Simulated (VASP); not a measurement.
# How the atoms sit in NbAs

NbAs in the tetragonal space group I4₁md, a = 3.441 Å and c = 11.595 Å. Cell and atoms were relaxed with PBEsol in VASP.

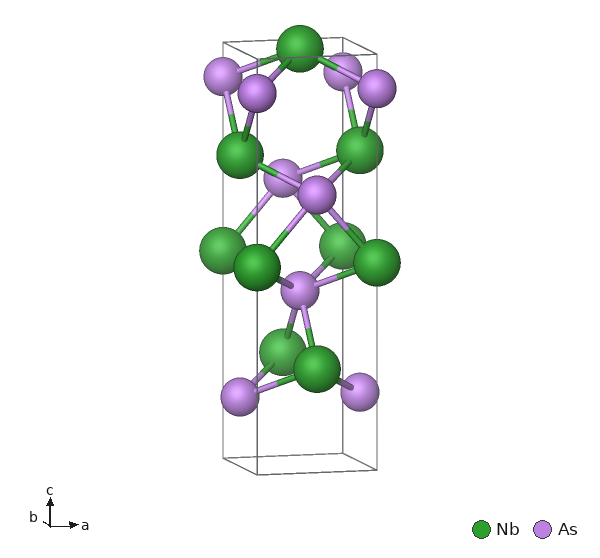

The picture shows more atoms than one cell owns: a corner is shared by eight cells, an edge by four and a face by two. That gives:

```
element       place  drawn  share of each  atoms
     Nb  on an edge      4            1/4      1
     Nb   on a face      4            1/2      2
     Nb      inside      1              1      1
     As  on an edge      4            1/4      1
     As   on a face      4            1/2      2
     As      inside      1              1      1
```

So the cell holds 4 Nb and 4 As, which is four formula units of NbAs.

Its volume is 137.27 Å³ and the atoms in it weigh 671.31 u, so the density is 671.31 × 1.6605 / 137.27 = 8.12 g/cm³.

Run time: 11 min on 16 MPI ranks of Intel Xeon 6975P-C (Granite Rapids), shared host (VASP, cell relaxation, PBEsol, NbAs, 4 atoms, k-mesh 14×14×14, cutoff 600 eV).
